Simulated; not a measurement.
# K3Pd: a listed cell, distorted in several ways

A set of self-consistent runs on K3Pd under further strains and shifts, swapped elements, distortions that keep the symmetry, other functionals, to map its energy surface near the listed cell.

Method: DFT PBE, scalar-relativistic, plane waves, PAW.

1 further run of the same task is left out (it didn't finish).

## Step 1: The structure to begin with

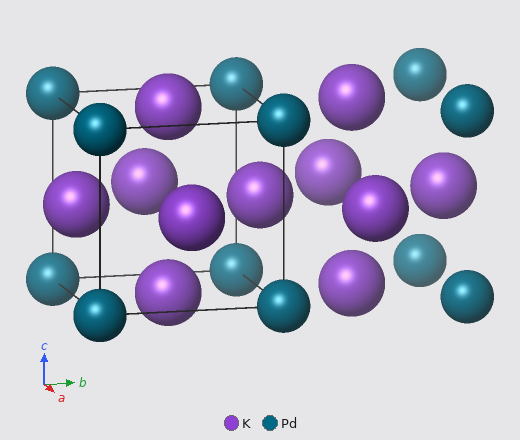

Start, viewed slightly off an axis; potassium purple, palladium blue. 1×2×1 cells are drawn. Atoms on the faces are drawn again on the opposite ones.

Coordinates:

```cif
data_structure
_symmetry_space_group_name_H-M 'Pm-3m'
_symmetry_Int_Tables_number 221
_cell_length_a 5.4450
_cell_length_b 5.4450
_cell_length_c 5.4450
_cell_angle_alpha 90.000
_cell_angle_beta 90.000
_cell_angle_gamma 90.000
_cell_volume 161.43
loop_
_atom_site_label
_atom_site_type_symbol
_atom_site_symmetry_multiplicity
_atom_site_Wyckoff_symbol
_atom_site_fract_x
_atom_site_fract_y
_atom_site_fract_z
_atom_site_occupancy
K1 K 3 c 0.50000 0.50000 0.00000 1
Pd1 Pd 1 a 0.00000 0.00000 0.00000 1
```

The structure comes from the Materials Project (structure only).

## Step 2: Substitution of an element, cell strained: Pd → Ru, first probe

What differs from the listed cell: Ru takes all sites of Pd, and lengths are scaled by 1.006 as a first guess of the size; strain xx, yy, zz, yz, xz, xy = -3.0, -3.0, -3.0, +0.0, +0.0, +0.0 %.

The input, input.yaml:

```yaml
crystal:
  lattice:
    - [5.3104976663, 0.0, 0.0]
    - [0.0, 5.3104976663, 0.0]
    - [0.0, 0.0, 5.3104976663]
  atoms:
    - { symbol: K, position: [0.5, 0.5, 0.0] }
    - { symbol: K, position: [0.5, 0.0, 0.5] }
    - { symbol: K, position: [0.0, 0.5, 0.5] }
    - { symbol: Ru, position: [0.0, 0.0, 0.0] }
basis:
  ecutwfc: 420
kpoints:
  mp_grid: { grid: [4, 4, 4] }
hamiltonian:
  xc: pbe
scf:
  occupations: { method: gaussian, width: 0.1 }
output:
  forces: true
  stress: true
  eigenvalues: true
```

On the command line:

```bash
> dft run input.yaml --threads 1 --pin off --max-ram 1331MiB --backend cpu --events-out ev --progress --plain --runs-dir out
```

Output:

```text
[... 33 lines left out ...]
SCF 1 converged in 8 iterations: F = -10487.227030 eV  dr2 = 9.95e-9
SCF converged after 8 iterations
Free energy (F): -10487.227030 eV
Harris-Foulkes:  -10487.227030 eV  (|F-HF|=4.67e-9)
Internal energy: -10487.164178 eV  (E = F + TS)
E sigma→0 (E₀):  -10487.195604 eV
Entropy (-TS):   -0.062852 eV (-15.713 meV/atom)
Fermi energy:    5.155755 eV
--- Per-component energies (eV) ---
  E_band       = -625.785585
  E_kinetic    = 1276.654711
  E_local      = -4282.201400  (includes V_loc(G=0)·N_el)
  E_nonlocal   = 388.779041
  E_hartree    = 1515.164603
  E_xc         = -590.647278
  E_vxc        = -726.418884  (∫ρ·V_xc dr)
  E_paw        = -5809.212080  (= ΣΔE_a)
  E_vpaw       = -312.929235  (= ΣTr[D̂ρ^β])
  E_aug_tail   = -0.000189  (compensation charges beyond the density's cutoff)
  E_ewald      = -2985.701586
  E_smearing   = -0.062852  (= −TS)
  E_closure    = 0.000000  (closes the sum)
  Σ components = -10487.227030   (vs F -10487.227030, Δ=0.00e0)
--- Forces (eV/Å), atoms counted from 1 ---
  atom   1  K      0.00000000    -0.00000000     0.00000000
  atom   2  K      0.00000000    -0.00000000     0.00000000
  atom   3  K      0.00000000    -0.00000000    -0.00000000
  atom   4  Ru    -0.00000000     0.00000000     0.00000000
  max |Σ_I F_I| component: 3.10e-29 eV/Å
--- Stress (GPa, compression-positive) ---
        0.213037       0.000000       0.000000
        0.000000       0.213037       0.000000
        0.000000       0.000000       0.213037
  P = ⅓ Tr σ = 0.2130 GPa (2.130 kbar)
--- Band table (eV; the first three rows and the last of 10) ---
  k-point 0: bands = ["-65.6814", "-35.7250", "-35.7250", "-35.7250", "-26.2333", "-26.1628", "-26.1628", "-9.9575", "-9.9575", "-9.9575", "-9.5939", "-9.5939", "-9.5939", "-9.5511", "-9.5511", "-9.5511", "2.4754", "4.6408", "4.6408", "4.9829", "4.9829", "4.9829", "5.5812", "8.3028", "8.3028", "8.3028"]
  k-point 1: bands = ["-65.6814", "-35.7250", "-35.7250", "-35.7250", "-26.2243", "-26.1717", "-26.1626", "-9.9339", "-9.9339", "-9.9195", "-9.6078", "-9.6078", "-9.6066", "-9.5992", "-9.5628", "-9.5628", "2.8796", "4.7090", "4.7278", "5.0107", "5.0166", "5.0166", "5.5462", "7.0366", "8.0233", "8.0233"]
  k-point 2: bands = ["-65.6814", "-35.7251", "-35.7250", "-35.7250", "-26.2097", "-26.1862", "-26.1625", "-9.9061", "-9.9061", "-9.8603", "-9.6832", "-9.6313", "-9.6313", "-9.6045", "-9.5689", "-9.5689", "3.6792", "4.3332", "4.8158", "5.0391", "5.0525", "5.0525", "5.2535", "6.8304", "7.8161", "7.8161"]
  k-point 9: bands = ["-65.6814", "-35.7250", "-35.7250", "-35.7250", "-26.1857", "-26.1857", "-26.1857", "-10.1884", "-9.8008", "-9.8008", "-9.8008", "-9.6843", "-9.6843", "-9.4745", "-9.4745", "-9.4745", "4.6662", "4.6808", "4.6808", "4.6808", "5.2178", "5.2178", "6.9744", "6.9744", "6.9744", "7.0420"]
```

It took 4.5 s on 1 thread of an x86-64 CPU, shared host; peak memory 0.39 GiB.

## Step 3: One element swapped, cell strained: Pd → Ru

Edit input.yaml of step 2 so:

```diff
@@ -13,3 +13,3 @@
 kpoints:
-  mp_grid: { grid: [4, 4, 4] }
+  mp_grid: { grid: [8, 8, 8] }
 hamiltonian:
```

On the command line:

```bash
> dft run input.yaml --threads 1 --pin off --max-ram 1331MiB --backend cpu --events-out ev --progress --plain --runs-dir out
```

Output:

```text
Warning: RAYON_NUM_THREADS=1 ignored (pool sized by the plan → 1); use --threads N
Engine: dft, x86_64-unknown-linux-gnu
Pseudopotentials: kind: paw
Pseudopotential: K, paw, valence charge 9, recommended cutoff 420 eV (normal), K.paw
Pseudopotential: Ru, paw, valence charge 16, recommended cutoff 420 eV (normal), Ru.paw
Functional definition: PBE
  parameter kappa = 0.804
  parameter beta = 0.06672455060314922
  exchange = pbe_x(kappa = kappa, mu = beta*pi^2/3)
  correlation = pbe_c(beta = beta)
Crystal: 4 atoms, lattice volume = 149.763 Å³
Basis set: ecut = 420 eV, 2945 PW (Γ), exchange–correlation on 72×72×72 points (8 copies of the dense FFT grid, shifted against one another)
Bands: 26, of which v1, the nominal top of the filled ones, is band 22 counted from 1 (21 counted from 0)
Symmetry: 48 space group operations
Space group: Pm-3m (ITA 221), of the structure as read, at distance tolerance 5.3e-5 Å
k-points: 35 of 512
Non-local potential: K, projectors of the file, l = 0: 3, l = 1: 2, l = 2: 2
Non-local potential: Ru, projectors of the file, l = 0: 3, l = 1: 2, l = 2: 2, l = 3: 1
PAW form: soft (Blöchl's): semilocal exchange-correlation on the pseudo side does not see the compensation charge
PAW one-centre angular grid: K, 110 points (default); XC on 64 Gauss nodes
PAW one-centre angular grid: Ru, 590 points (default); XC on 64 Gauss nodes
Initial density: superposition of atomic densities (neutral atoms: chi_scale 0, normalization atom), corrected by the library's trained network
Initial wavefunctions: pseudopotential atomic-orbital guess
Functional: x = pbe(κ = 0.804, μ = 0.2195149727645171), c = pbe(β = 0.06672455060314922)
SCF iter   1: F=—  HF=-10487.250340 eV  |F-HF|=—  |Δ(HF+E_count)|=         —  Δρ=1.05e-2  dr2=3.11e-1  ethr=1.77e-3  ⟨swp⟩=6.1  Hψ=3849  notcnv=0
preconditioner: auto → Kerker (q_TF=auto, 2.216 Å⁻¹)  [metal: Δε(μ)=0.013 eV  Ē_g=10.792 eV  σ=0.100 eV  W_gap=0.07  n_scr=26 (ndim 8)  ℏωp=16.3 eV  f_vac=0.000  D(μ)=12.47/eV (n_scr^D=146)]
SCF iter   2: F=—  HF=-10487.233138 eV  |F-HF|=—  |Δ(HF+E_count)|=   1.72e-2  Δρ=4.53e-3  dr2=5.85e-2  ethr=7.22e-4  ⟨swp⟩=1.0  Hψ=1190  notcnv=0
SCF iter   3: F=—  HF=-10487.228584 eV  |F-HF|=—  |Δ(HF+E_count)|=   4.55e-3  Δρ=6.57e-4  dr2=2.68e-3  ethr=1.36e-4  ⟨swp⟩=1.2  Hψ=923  notcnv=0
SCF iter   4: F=—  HF=-10487.228365 eV  |F-HF|=—  |Δ(HF+E_count)|=   2.19e-4  Δρ=2.97e-4  dr2=3.02e-4  ethr=6.24e-6  ⟨swp⟩=2.0  Hψ=1039  notcnv=0
SCF iter   5: F=—  HF=-10487.228340 eV  |F-HF|=—  |Δ(HF+E_count)|=   2.53e-5  Δρ=7.20e-5  dr2=1.57e-5  ethr=7.02e-7  ⟨swp⟩=2.0  Hψ=1124  notcnv=0
SCF iter   6: F=—  HF=-10487.228276 eV  |F-HF|=—  |Δ(HF+E_count)|=   6.36e-5  Δρ=2.54e-5  dr2=1.95e-6  ethr=3.64e-8  ⟨swp⟩=2.4  Hψ=1505  notcnv=0
SCF iter   7: F=—  HF=-10487.228277 eV  |F-HF|=—  |Δ(HF+E_count)|=   2.02e-7  Δρ=1.32e-5  dr2=4.43e-7  ethr=4.54e-9  ⟨swp⟩=2.0  Hψ=1068  notcnv=0
SCF iter   8: F=-10487.228277 eV  HF=-10487.228277 eV  |F-HF|=5.13e-9  |Δ(HF+E_count)|=   3.62e-8  Δρ=2.37e-6  dr2=8.75e-9  ethr=2.33e-10  ⟨swp⟩=3.1  Hψ=3461  notcnv=0
SCF 1 converged in 8 iterations: F = -10487.228277 eV  dr2 = 8.75e-9
SCF converged after 8 iterations
Free energy (F): -10487.228277 eV
Harris-Foulkes:  -10487.228277 eV  (|F-HF|=5.13e-9)
Internal energy: -10487.163545 eV  (E = F + TS)
E sigma→0 (E₀):  -10487.195911 eV
Entropy (-TS):   -0.064732 eV (-16.183 meV/atom)
Fermi energy:    5.162453 eV
--- Per-component energies (eV) ---
  E_band       = -625.577619
  E_kinetic    = 1276.724847
  E_local      = -4282.468478  (includes V_loc(G=0)·N_el)
  E_nonlocal   = 388.773459
  E_hartree    = 1515.377425
  E_xc         = -590.656223
  E_vxc        = -726.431508  (∫ρ·V_xc dr)
  E_paw        = -5809.212799  (= ΣΔE_a)
  E_vpaw       = -312.930995  (= ΣTr[D̂ρ^β])
  E_aug_tail   = -0.000189  (compensation charges beyond the density's cutoff)
  E_ewald      = -2985.701586
  E_smearing   = -0.064732  (= −TS)
  E_closure    = -0.000000  (closes the sum)
  Σ components = -10487.228277   (vs F -10487.228277, Δ=0.00e0)
--- Forces (eV/Å), atoms counted from 1 ---
  atom   1  K      0.00000000    -0.00000000    -0.00000000
  atom   2  K      0.00000000    -0.00000000     0.00000000
  atom   3  K      0.00000000     0.00000000    -0.00000000
  atom   4  Ru    -0.00000000     0.00000000     0.00000000
  max |Σ_I F_I| component: 5.28e-29 eV/Å
--- Stress (GPa, compression-positive) ---
        0.188938       0.000000       0.000000
        0.000000       0.188938       0.000000
        0.000000       0.000000       0.188938
  P = ⅓ Tr σ = 0.1889 GPa (1.889 kbar)
--- Band table (eV; the first three rows and the last of 35) ---
  k-point 0: bands = ["-65.6593", "-35.7037", "-35.7037", "-35.7037", "-26.2375", "-26.1669", "-26.1669", "-9.9623", "-9.9623", "-9.9623", "-9.5974", "-9.5974", "-9.5974", "-9.5551", "-9.5551", "-9.5551", "2.4779", "4.6558", "4.6558", "4.9972", "4.9972", "4.9972", "5.5781", "8.3052", "8.3052", "8.3052"]
  k-point 1: bands = ["-65.6593", "-35.7037", "-35.7037", "-35.7037", "-26.2351", "-26.1692", "-26.1668", "-9.9557", "-9.9557", "-9.9523", "-9.6005", "-9.6005", "-9.5989", "-9.5702", "-9.5591", "-9.5591", "2.5820", "4.6814", "4.6832", "5.0054", "5.0069", "5.0069", "5.5911", "7.6821", "8.2087", "8.2087"]
  k-point 2: bands = ["-65.6593", "-35.7037", "-35.7037", "-35.7037", "-26.2284", "-26.1758", "-26.1668", "-9.9387", "-9.9387", "-9.9244", "-9.6112", "-9.6112", "-9.6104", "-9.6026", "-9.5667", "-9.5667", "2.8825", "4.7221", "4.7434", "5.0253", "5.0311", "5.0311", "5.5467", "7.0402", "8.0254", "8.0254"]
  k-point 34: bands = ["-65.6593", "-35.7037", "-35.7037", "-35.7037", "-26.1898", "-26.1898", "-26.1898", "-10.1937", "-9.8042", "-9.8042", "-9.8042", "-9.6896", "-9.6896", "-9.4779", "-9.4779", "-9.4779", "4.6728", "4.6925", "4.6925", "4.6925", "5.2365", "5.2365", "6.9780", "6.9780", "6.9780", "7.0369"]
```

Run time: 12 s. Hardware: 1 thread of an x86-64 CPU, shared host; peak memory 0.44 GiB.

## Step 4: A change within the space group

Against the listed cell: strain xx, yy, zz, yz, xz, xy = -3.9, -3.9, -3.9, +0.0, +0.0, +0.0 %.

Edit input.yaml of step 3 so:

```diff
@@ -2,5 +2,5 @@
   lattice:
-    - [5.3104976663, 0.0, 0.0]
-    - [0.0, 5.3104976663, 0.0]
-    - [0.0, 0.0, 5.3104976663]
+    - [5.2320040914, 0.0, 0.0]
+    - [0.0, 5.2320040914, 0.0]
+    - [0.0, 0.0, 5.2320040914]
   atoms:
@@ -9,3 +9,3 @@
     - { symbol: K, position: [0.0, 0.5, 0.5] }
-    - { symbol: Ru, position: [0.0, 0.0, 0.0] }
+    - { symbol: Pd, position: [0.0, 0.0, 0.0] }
 basis:
```

On the command line:

```bash
> dft run input.yaml --threads 1 --pin off --max-ram 1331MiB --backend cpu --events-out ev --progress --plain --runs-dir out
```

Output:

```text
Warning: RAYON_NUM_THREADS=1 ignored (pool sized by the plan → 1); use --threads N
Engine: dft, x86_64-unknown-linux-gnu
Pseudopotentials: kind: paw
Pseudopotential: K, paw, valence charge 9, recommended cutoff 420 eV (normal), K.paw
Pseudopotential: Pd, paw, valence charge 18, recommended cutoff 420 eV (normal), Pd.paw
Functional definition: PBE
  parameter kappa = 0.804
  parameter beta = 0.06672455060314922
  exchange = pbe_x(kappa = kappa, mu = beta*pi^2/3)
  correlation = pbe_c(beta = beta)
Crystal: 4 atoms, lattice volume = 143.220 Å³
Basis set: ecut = 420 eV, 2801 PW (Γ), exchange–correlation on 72×72×72 points (8 copies of the dense FFT grid, shifted against one another)
Bands: 27, of which v1, the nominal top of the filled ones, is band 23 counted from 1 (22 counted from 0)
Symmetry: 48 space group operations
Space group: Pm-3m (ITA 221), of the structure as read, at distance tolerance 5.2e-5 Å
k-points: 35 of 512
Non-local potential: K, projectors of the file, l = 0: 3, l = 1: 2, l = 2: 2
Non-local potential: Pd, projectors of the file, l = 0: 2, l = 1: 2, l = 2: 2, l = 3: 1
PAW form: soft (Blöchl's): semilocal exchange-correlation on the pseudo side does not see the compensation charge
PAW one-centre angular grid: K, 110 points (default); XC on 64 Gauss nodes
PAW one-centre angular grid: Pd, 590 points (default); XC on 64 Gauss nodes
Initial density: superposition of atomic densities (neutral atoms: chi_scale 0, normalization atom), corrected by the library's trained network
Initial wavefunctions: pseudopotential atomic-orbital guess
Functional: x = pbe(κ = 0.804, μ = 0.2195149727645171), c = pbe(β = 0.06672455060314922)
SCF iter   1: F=—  HF=-11585.340719 eV  |F-HF|=—  |Δ(HF+E_count)|=         —  Δρ=4.53e-3  dr2=6.33e-2  ethr=1.77e-3  ⟨swp⟩=6.1  Hψ=4036  notcnv=0
preconditioner: auto → Kerker (q_TF=auto, 2.250 Å⁻¹)  [metal: Δε(μ)=0.049 eV  Ē_g=11.291 eV  σ=0.100 eV  W_gap=0.27  n_scr=26 (ndim 8)  ℏωp=17.3 eV  f_vac=0.000  D(μ)=2.81/eV (n_scr^D=18)]
SCF iter   2: F=—  HF=-11585.334258 eV  |F-HF|=—  |Δ(HF+E_count)|=   6.46e-3  Δρ=2.25e-3  dr2=9.83e-3  ethr=1.41e-4  ⟨swp⟩=2.0  Hψ=1431  notcnv=0
SCF iter   3: F=—  HF=-11585.333163 eV  |F-HF|=—  |Δ(HF+E_count)|=   1.10e-3  Δρ=9.37e-4  dr2=5.00e-3  ethr=2.18e-5  ⟨swp⟩=2.0  Hψ=1119  notcnv=0
SCF iter   4: F=—  HF=-11585.332413 eV  |F-HF|=—  |Δ(HF+E_count)|=   7.50e-4  Δρ=4.06e-4  dr2=9.04e-4  ethr=1.11e-5  ⟨swp⟩=1.4  Hψ=956  notcnv=0
SCF iter   5: F=—  HF=-11585.332234 eV  |F-HF|=—  |Δ(HF+E_count)|=   1.79e-4  Δρ=7.76e-5  dr2=3.84e-5  ethr=2.01e-6  ⟨swp⟩=2.1  Hψ=1109  notcnv=0
SCF iter   6: F=—  HF=-11585.332196 eV  |F-HF|=—  |Δ(HF+E_count)|=   3.79e-5  Δρ=1.85e-5  dr2=7.69e-7  ethr=8.54e-8  ⟨swp⟩=2.1  Hψ=1439  notcnv=0
SCF iter   7: F=-11585.332196 eV  HF=-11585.332196 eV  |F-HF|=6.55e-11  |Δ(HF+E_count)|=   2.68e-7  Δρ=6.42e-6  dr2=7.01e-8  ethr=2.22e-10  ⟨swp⟩=6.3  Hψ=4033  notcnv=0
SCF 1 converged in 7 iterations: F = -11585.332196 eV  dr2 = 7.01e-8
SCF converged after 7 iterations
Free energy (F): -11585.332196 eV
Harris-Foulkes:  -11585.332196 eV  (|F-HF|=6.55e-11)
Internal energy: -11585.317189 eV  (E = F + TS)
E sigma→0 (E₀):  -11585.324692 eV
Entropy (-TS):   -0.015008 eV (-3.752 meV/atom)
Fermi energy:    5.733223 eV
--- Per-component energies (eV) ---
  E_band       = -681.958150
  E_kinetic    = 1279.168677
  E_local      = -5043.481200  (includes V_loc(G=0)·N_el)
  E_nonlocal   = 257.725526
  E_hartree    = 1974.258658
  E_xc         = -572.330534
  E_vxc        = -703.613880  (∫ρ·V_xc dr)
  E_paw        = -6098.087469  (= ΣΔE_a)
  E_vpaw       = -420.277721  (= ΣTr[D̂ρ^β])
  E_aug_tail   = 0.000198  (compensation charges beyond the density's cutoff)
  E_ewald      = -3382.571044
  E_smearing   = -0.015008  (= −TS)
  E_closure    = 0.000000  (closes the sum)
  Σ components = -11585.332196   (vs F -11585.332196, Δ=0.00e0)
--- Forces (eV/Å), atoms counted from 1 ---
  atom   1  K      0.00000000     0.00000000    -0.00000000
  atom   2  K      0.00000000    -0.00000000    -0.00000000
  atom   3  K      0.00000000    -0.00000000    -0.00000000
  atom   4  Pd    -0.00000000     0.00000000    -0.00000000
  max |Σ_I F_I| component: 6.09e-29 eV/Å
--- Stress (GPa, compression-positive) ---
        1.275186      -0.000000       0.000000
       -0.000000       1.275186       0.000000
        0.000000       0.000000       1.275186
  P = ⅓ Tr σ = 1.2752 GPa (12.752 kbar)
--- Band table (eV; the first three rows and the last of 35) ---
  k-point 0: bands = ["-77.1543", "-42.9208", "-42.9208", "-42.9208", "-26.0564", "-25.9733", "-25.9733", "-9.7766", "-9.7766", "-9.7766", "-9.4172", "-9.4172", "-9.4172", "-9.3479", "-9.3479", "-9.3479", "2.7161", "4.1864", "4.1864", "4.3668", "4.3668", "4.3668", "5.7715", "8.5916", "8.5916", "8.7273", "8.7273"]
  k-point 1: bands = ["-77.1543", "-42.9208", "-42.9208", "-42.9208", "-26.0536", "-25.9761", "-25.9733", "-9.7686", "-9.7686", "-9.7646", "-9.4206", "-9.4206", "-9.4190", "-9.3658", "-9.3531", "-9.3531", "2.8229", "4.2020", "4.2109", "4.3710", "4.3738", "4.3738", "5.7911", "7.8474", "8.5787", "8.5787", "8.6802"]
  k-point 2: bands = ["-77.1543", "-42.9208", "-42.9208", "-42.9208", "-26.0457", "-25.9838", "-25.9732", "-9.7477", "-9.7477", "-9.7303", "-9.4322", "-9.4322", "-9.4232", "-9.4145", "-9.3640", "-9.3640", "3.1293", "4.2395", "4.2749", "4.3811", "4.3910", "4.3910", "5.7125", "7.1919", "8.3568", "8.3568", "8.9362"]
  k-point 34: bands = ["-77.1543", "-42.9208", "-42.9208", "-42.9208", "-26.0002", "-26.0002", "-26.0002", "-10.0151", "-9.6493", "-9.6493", "-9.6493", "-9.4486", "-9.4486", "-9.2838", "-9.2838", "-9.2838", "4.2160", "4.2160", "4.2160", "4.5280", "4.5280", "4.8375", "7.3663", "7.3663", "7.3663", "7.4347", "7.5340"]
```

It took 12 s on 1 thread of an x86-64 CPU, shared host; peak memory 0.43 GiB.

[end of part 1 of 2]
